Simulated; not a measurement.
# Molecular dynamics, with input and output: AlSi8Cl3O16 (part 3 of 3)

Continued. System: AlSi8Cl3O16 (slab, 28 atoms in the cell). Method: DFT PBE, scalar-relativistic, plane waves, PAW, PAW set soft_1, no spin polarisation; cutoff 420 eV, 2×2×1 k-mesh, Fermi–Dirac smearing of 0.05 eV. The structure derives from an entry of the Crystallography Open Database. The input holds or restrains some coordinates. It belongs to a series of runs on one base structure; here: dynamics from the start.

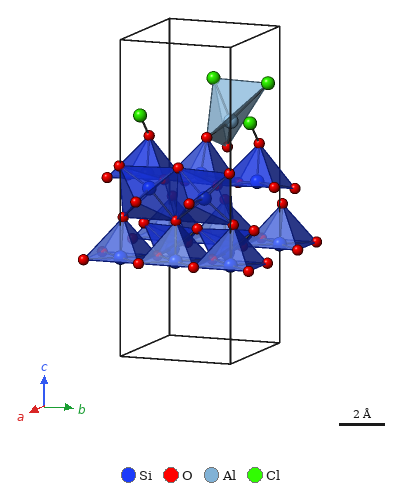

*The geometry at step 179 of the log (polyhedral view of the cell of the calculation, with the vacuum cut short, seen slightly off an axis; polyhedra are completed across the faces of the cell).*

### Trajectory as extended XYZ, continued
```
28
Lattice="5.8780 0.0000 0.0000 0.0000 5.3204 0.0000 0.0000 0.0000 15.7489" Properties=species:S:1:pos:R:3:forces:R:3 step=71 time_fs=71.0 energy=-17953.83004 temperature=973.4
Si    0.0000    0.0000    1.0000   -0.2827   0.0622   4.3934
Si    2.9390    1.3301    1.0000    0.0577  -1.4928  -1.6988
O    -0.0817    0.0098    2.7570   -0.1047   0.2202   1.5387
O     1.1292    1.3301    1.0000   -1.1004  -0.2826  -2.4402
O     2.9269    0.0196    2.1385   -0.1780  -0.2292   0.8067
O     4.7489    1.3301    1.0000    1.0430  -0.3656  -2.8528
Si    2.7959    0.0874    3.9933    0.8755  -4.3829   1.1547
Si   -0.0684    1.2390    4.1712   -0.2185   2.8711   0.2720
O     2.5004   -0.2124    5.8359   -0.2129   1.0885   0.8376
O     3.9648    1.2818    4.1664    0.4155   1.2369  -0.1981
O    -0.0163   -0.0910    5.2330   -0.5457   0.7070  -1.0729
O     1.6852    1.2997    3.9631   -0.2412   1.8762  -0.3296
Si    0.0000    2.6602    1.0000   -0.2433   0.0058   5.2697
Si    2.9390    3.9903    1.0000    0.1149   1.9935  -1.6411
O    -0.0399    2.6993    2.6928   -0.3601  -0.3441   2.0242
O     1.1292    3.9903    1.0000   -0.9691   0.5012  -2.5261
O     2.9683    2.6692    1.9396   -0.3756  -0.4124   1.8957
O     4.7489    3.9903    1.0000    0.9705   0.5992  -3.0100
Si    2.8367    2.6597    4.4487    0.2838   0.8113   0.9762
Si   -0.1380    4.0574    3.9796   -0.2183  -2.8925  -0.5517
O     2.5229    2.6628    6.0324    0.6301  -0.9109  -0.1022
O     3.9691    3.9893    4.0368   -1.0874   0.3155  -0.5232
O    -0.1691    2.7652    5.0913    1.2258  -1.5759   0.6968
O     1.6844    3.9689    4.1140    0.3191   0.5262  -2.5357
Al    1.2436    3.7652    6.4397   -0.7587   0.0181  -0.1143
Cl    0.3736    1.9988    8.0945   -0.0508   0.3179   0.7124
Cl    3.4953    5.4805    7.1545    0.2996   0.0651   0.1757
Cl    0.3368    4.6807    8.3991    0.7118  -0.3270  -1.1573
28
Lattice="5.8780 0.0000 0.0000 0.0000 5.3204 0.0000 0.0000 0.0000 15.7489" Properties=species:S:1:pos:R:3:forces:R:3 step=107 time_fs=107.0 energy=-17954.02787 temperature=723.4
Si    0.0000    0.0000    1.0000    0.0482   0.4025   5.1428
Si    2.9390    1.3301    1.0000   -0.1616  -2.2341  -1.5974
O     0.0201    0.0513    2.7748   -1.4202  -1.8907  -0.5736
O     1.1292    1.3301    1.0000   -1.7138   0.0823  -2.7483
O     2.8360   -0.0411    2.1017    0.7177   0.5044   0.9655
O     4.7489    1.3301    1.0000    0.6927  -0.2947  -2.7485
Si    2.7552   -0.0005    4.0153   -0.7364  -0.2640   0.1290
Si   -0.0259    1.3276    4.1086   -0.8657  -0.1682   0.4469
O     2.3167   -0.0409    5.8090    0.6196  -0.3264   1.1479
O     3.9253    1.2502    4.0467    0.4679   1.2628   0.9107
O    -0.0608   -0.0732    5.0795   -0.2292  -0.4623   0.6761
O     1.6718    1.3822    3.8373    1.2049  -0.5681   0.9572
Si    0.0000    2.6602    1.0000   -0.1996  -0.4503   5.3351
Si    2.9390    3.9903    1.0000   -0.2858   0.1170  -1.0121
O    -0.2305    2.5653    2.8302    0.5199   1.9388  -0.6037
O     1.1292    3.9903    1.0000   -1.8740  -0.4254  -2.2832
O     2.8352    2.6030    1.9691    1.0307   2.1050   0.5603
O     4.7489    3.9903    1.0000    1.0015  -0.0491  -2.0858
Si    2.8484    2.6647    4.4541   -0.8002  -2.0109   0.3880
Si   -0.2243    3.9794    3.9608    1.2081  -0.5142   0.4304
O     2.6142    2.6344    6.0545   -0.7336   1.3514  -0.3189
O     3.8851    3.9624    3.9699    0.9151   0.2065   0.3927
O    -0.0848    2.6832    5.2549   -0.3999   0.8076  -1.1800
O     1.6465    3.8229    3.9882    0.2729   2.4553  -0.8483
Al    1.1655    3.7650    6.4015    0.6790  -1.1047  -0.5499
Cl    0.3925    1.9300    8.1777    0.1872   0.5948   0.4594
Cl    3.4376    5.5815    7.1367   -0.0937  -0.4320  -0.7067
Cl    0.4782    4.6929    8.3512   -0.0519  -0.6333  -0.6857
28
Lattice="5.8780 0.0000 0.0000 0.0000 5.3204 0.0000 0.0000 0.0000 15.7489" Properties=species:S:1:pos:R:3:forces:R:3 step=143 time_fs=143.0 energy=-17953.84721 temperature=1171.3
Si    0.0000    0.0000    1.0000   -0.7983   0.1530   5.9961
Si    2.9390    1.3301    1.0000    0.2867  -0.1607   0.8255
O    -0.2134   -0.0258    2.7937    0.4390  -0.6032  -0.1891
O     1.1292    1.3301    1.0000   -1.4649  -0.2852  -2.0837
O     3.0153   -0.0589    2.1113   -0.7801   1.4252  -0.0842
O     4.7489    1.3301    1.0000    1.1636  -0.1511  -3.4754
Si    2.8019   -0.1242    4.1668   -1.2180   3.1920  -0.6846
Si   -0.1347    1.2670    4.2756   -0.1455   1.9581  -2.3818
O     2.3110   -0.0655    5.8653    0.0879  -0.2267   1.6126
O     3.9193    1.2415    4.2279   -0.4907   0.6549   0.1963
O    -0.1424   -0.0313    5.2207    0.5333  -2.8884  -0.1307
O     1.6613    1.2538    3.8753   -0.2031   0.5387   1.0054
Si    0.0000    2.6602    1.0000   -0.8764  -0.4788   6.4494
Si    2.9390    3.9903    1.0000    0.1967  -0.2610  -0.0383
O    -0.3032    2.5035    2.8423    1.2129   2.3852  -0.1178
O     1.1292    3.9903    1.0000   -1.7581  -0.0473  -2.1075
O     2.8812    2.6848    2.0935    0.5849  -1.2878  -1.8208
O     4.7489    3.9903    1.0000    1.5551  -0.5666  -3.1507
Si    2.7148    2.6720    4.4045    0.0513  -3.8275  -0.5078
Si   -0.2102    3.9901    3.9410    0.2798  -0.8702   0.6439
O     2.5565    2.7545    6.0061   -0.9816  -0.2401   0.3868
O     3.8506    3.8947    4.1089    1.9112   0.6835  -0.0773
O    -0.1298    2.7556    5.2297    0.8170   0.0490   0.0525
O     1.6268    3.8794    3.7741   -0.4414   1.2767   1.2772
Al    1.0584    3.5229    6.5576    0.3341  -0.1508  -0.9030
Cl    0.3424    2.0144    8.1567    0.0665   0.0949   0.6694
Cl    3.4467    5.4068    7.2138   -0.4672  -0.1950  -1.0200
Cl    0.3779    4.7089    8.3574    0.1050  -0.1709  -0.3424
28
Lattice="5.8780 0.0000 0.0000 0.0000 5.3204 0.0000 0.0000 0.0000 15.7489" Properties=species:S:1:pos:R:3:forces:R:3 step=179 time_fs=179.0 energy=-17953.86645 temperature=963.3
Si    0.0000    0.0000    1.0000   -0.9443   0.3640   5.6274
Si    2.9390    1.3301    1.0000    0.4402  -1.5893  -0.4007
O    -0.2378    0.0408    2.8030    0.5387  -0.7039  -0.4795
O     1.1292    1.3301    1.0000   -1.1404   0.0931  -1.9379
O     2.9813   -0.0290    2.1001   -0.6213   0.3796   0.4066
O     4.7489    1.3301    1.0000    1.7478  -0.2926  -3.6477
Si    2.6960    0.0054    4.2861   -0.5437  -0.7009  -0.9536
Si   -0.2055    1.3161    4.2160    1.6457  -0.5346  -0.5378
O     2.2591   -0.0705    5.9481   -0.5717   0.4515  -0.5607
O     3.9431    1.3353    4.3185   -1.6572  -0.8759  -0.2628
O    -0.1277   -0.1051    5.1462   -0.0099   0.8022  -0.3594
O     1.6660    1.4161    3.8963    0.5365  -1.4321   0.8374
Si    0.0000    2.6602    1.0000   -0.8965  -0.3433   5.8419
Si    2.9390    3.9903    1.0000    0.6042  -0.1299   0.1309
O    -0.1577    2.6212    2.8226   -0.4217   0.6102  -0.1544
O     1.1292    3.9903    1.0000   -1.2909  -0.2565  -1.6820
O     3.1087    2.5944    2.0270   -1.6767   1.8737  -0.1129
O     4.7489    3.9903    1.0000    1.7760   0.0160  -3.1504
Si    2.8170    2.6532    4.4752   -3.2129  -0.7929   1.3278
Si   -0.1645    3.9974    3.9306   -0.3454   0.1689   1.2796
O     2.3600    2.7502    6.0684    1.7271  -1.1947  -0.8206
O     3.8640    3.8692    4.2169    0.5163   3.1345  -1.0100
O    -0.1774    2.7248    5.2280    0.4384  -0.4437   0.2305
O     1.5546    3.9495    3.9649    2.7337   0.9502  -0.8469
Al    0.8805    3.3232    6.6105   -0.4953   1.1436  -0.7267
Cl    0.3745    2.2794    8.4168   -0.4588  -1.0350   0.7138
Cl    3.4551    5.2934    7.0693    1.2369   0.1370   1.3997
Cl    0.2705    4.8719    8.3396    0.3450   0.2008  -0.1517
28
Lattice="5.8780 0.0000 0.0000 0.0000 5.3204 0.0000 0.0000 0.0000 15.7489" Properties=species:S:1:pos:R:3:forces:R:3 step=214 time_fs=214.0 energy=-17953.28698 temperature=893.4
Si    0.0000    0.0000    1.0000   -0.8114   0.2420   4.8400
Si    2.9390    1.3301    1.0000    0.1550  -0.3996   0.2534
O    -0.3549    0.0658    2.7237    2.1647  -0.7066   1.8523
O     1.1292    1.3301    1.0000   -1.7095  -0.0627  -1.9425
O     2.9307    0.0384    2.1786   -0.4013  -0.4899  -0.1461
O     4.7489    1.3301    1.0000    0.9404   0.7872  -3.3275
Si    2.7187   -0.1186    4.1076    0.0841   2.6874   1.2040
Si   -0.0194    1.3356    4.1154   -4.0238  -0.3145   2.8948
O     2.1064   -0.0592    6.0520    0.7000  -0.9412  -0.5619
O     3.8458    1.3471    4.4167    0.4252  -1.3886  -1.5682
O    -0.1094   -0.1793    5.1849    0.0858   2.0706  -1.4870
O     1.6020    1.3118    4.0844    1.8046  -0.8154  -1.9281
Si    0.0000    2.6602    1.0000   -0.7546  -0.1646   5.4726
Si    2.9390    3.9903    1.0000    0.0521   0.9431   0.1890
O    -0.2316    2.6675    2.8672    0.4095  -0.5542  -0.8384
O     1.1292    3.9903    1.0000   -1.8222   0.2726  -1.8717
O     2.8449    2.6721    2.0443    0.8920  -0.5058  -0.8547
O     4.7489    3.9903    1.0000    1.0686  -0.4269  -2.8501
Si    2.7162    2.6199    4.5478    0.6686  -0.3834  -0.6260
Si   -0.2480    4.0378    3.9583    0.7321  -1.2278   1.7184
O     2.3852    2.6723    6.0687   -0.7125   1.0880   2.2621
O     3.9045    3.9837    4.1219   -1.6271  -0.8647   0.3723
O    -0.1005    2.6642    5.3276   -0.4988   0.3653  -1.9187
O     1.6117    3.8946    3.8549    0.5756   0.7621   0.0336
Al    0.8736    3.5283    6.6408    1.2606  -0.0867  -1.2092
Cl    0.3436    2.2042    8.5404   -0.0939   0.1847  -0.5098
Cl    3.3903    5.2197    7.1683    0.2334   0.1372   0.2763
Cl    0.2401    4.8863    8.4075    0.2029  -0.2075   0.2712
28
Lattice="5.8780 0.0000 0.0000 0.0000 5.3204 0.0000 0.0000 0.0000 15.7489" Properties=species:S:1:pos:R:3:forces:R:3 step=250 time_fs=250.0 energy=-17953.10267 temperature=1352.1
Si    0.0000    0.0000    1.0000   -0.6496   0.2984   4.9856
Si    2.9390    1.3301    1.0000    0.1698  -2.4403   0.0991
O    -0.1868    0.0639    2.7777   -0.1285  -2.3762   0.0689
O     1.1292    1.3301    1.0000   -0.9559   0.0151  -2.1566
O     2.8987   -0.0923    2.1832   -0.1508   1.5532  -0.5034
O     4.7489    1.3301    1.0000    0.7221  -0.3374  -3.4262
Si    2.6716   -0.1098    4.2118   -0.1178   2.6091  -0.9934
Si   -0.2858    1.2835    4.1071    0.5464  -0.4104  -0.2592
O     2.2668   -0.2768    5.9726   -0.0679  -0.2351   1.0109
O     3.7749    1.2624    4.1804    0.6123   0.9396   0.5341
O    -0.1799   -0.1002    5.0889    0.6210  -0.8262   1.6698
O     1.5852    1.2481    4.0088   -1.2065   0.2992  -0.4111
Si    0.0000    2.6602    1.0000   -0.6131  -0.3683   4.8025
Si    2.9390    3.9903    1.0000    0.1070   2.9342  -1.1801
O    -0.1645    2.5184    2.7601   -0.6127   2.5951   1.8178
O     1.1292    3.9903    1.0000   -1.5939  -0.2300  -1.9088
O     2.9930    2.6967    1.9270   -0.5993  -2.1074   1.4201
O     4.7489    3.9903    1.0000    1.4566   0.0817  -2.8059
Si    2.5161    2.6220    4.6174    2.9321  -2.7301  -3.1497
Si   -0.2874    3.9425    3.9884   -0.7005   0.1222  -1.0343
O     2.1486    2.3907    6.0828   -1.0189   2.1151   3.5039
O     3.8336    4.0380    4.2311   -0.7413  -2.7035  -0.5287
O    -0.4015    2.6469    5.2117    1.8939   1.0778  -0.2765
O     1.5486    3.8457    3.9748   -0.3794   0.8064  -0.4698
Al    0.7742    3.6744    6.4654    1.0780  -1.0993   0.1316
Cl    0.2970    2.1472    8.3964   -0.0202   0.3419  -0.2230
Cl    3.5007    4.9636    7.2191   -0.3277   0.2034  -0.6892
Cl    0.3671    4.8364    8.3735   -0.2551  -0.1281  -0.0284
```

### Key numbers

- outcome: finished
- mean temperature over the second half: 925 K
- trajectory: 250 steps, 250 fs
- ensemble: nvt_langevin
- temperature in the input: 900.0 K
- time step: 1 fs
- electrons treated: 152
- potential energy (free energy of the electrons) (last step): −17953.1027 eV
- Fermi energy (last step): 3.468 eV
- largest force (length of the vector) (last step), held atoms and coordinates included: 5.096 eV/Å
- wall time: 24 min (CPU time 47 min)
- peak memory: 1 GiB

### Remarks

The input asks for low accuracy. The k-point mesh may be coarse for a cell of this size, so the results may not be converged. So short a trajectory is not equilibrated.

Hardware: 2 threads of Arm Neoverse V1. The host was shared, and the program was a development build.
